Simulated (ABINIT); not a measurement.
# Bands of NaHF₂ along high-symmetry lines

NaHF₂ (space group R3̄m, No. 166), a = 3.474 Å and c = 13.750 Å. The bands below were computed with PBEsol in ABINIT (a plane-wave cutoff of 1034 eV). Dots are the computed points. Zero is the top of the valence band.

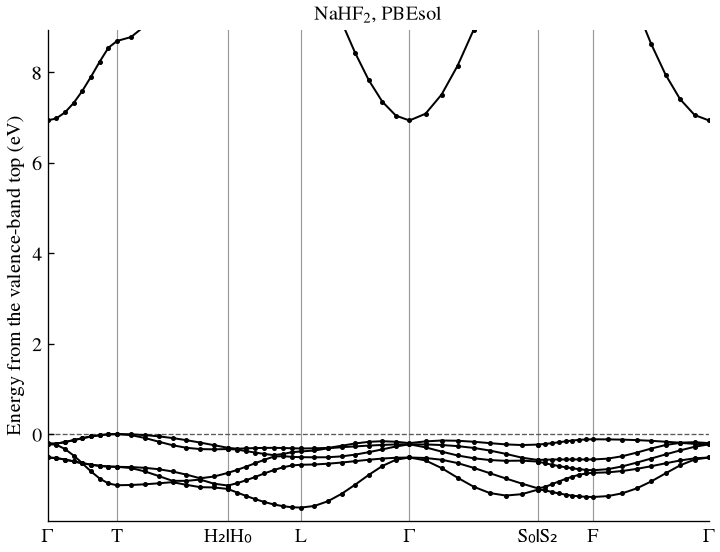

## Read from the plot

1. Where on the path does the valence band peak?
2. Where does the lowest empty state lie?
3. Is the gap on this path direct, and how large is it?

## Answers

1. At T.
2. At Γ.
3. Indirect, 6.93 eV; the smallest vertical gap is 7.13 eV.

PBEsol as a rule gives too small a gap, so the measured one is probably larger.

Wall times in the study that this comes from, which may hold more runs than are used here (ABINIT, PBEsol, NaHF2, 4 atoms, cutoff 38 Ha), all on 4 MPI ranks of Arm Neoverse N1, shared host:

| run | k-mesh | wall time |
| --- | --- | --- |
| SCF | 8×8×8 | 2.3 min |
| bands | – | 44 s |

Each time is that of one step. Some steps read the files of earlier runs, which need not all be listed here.
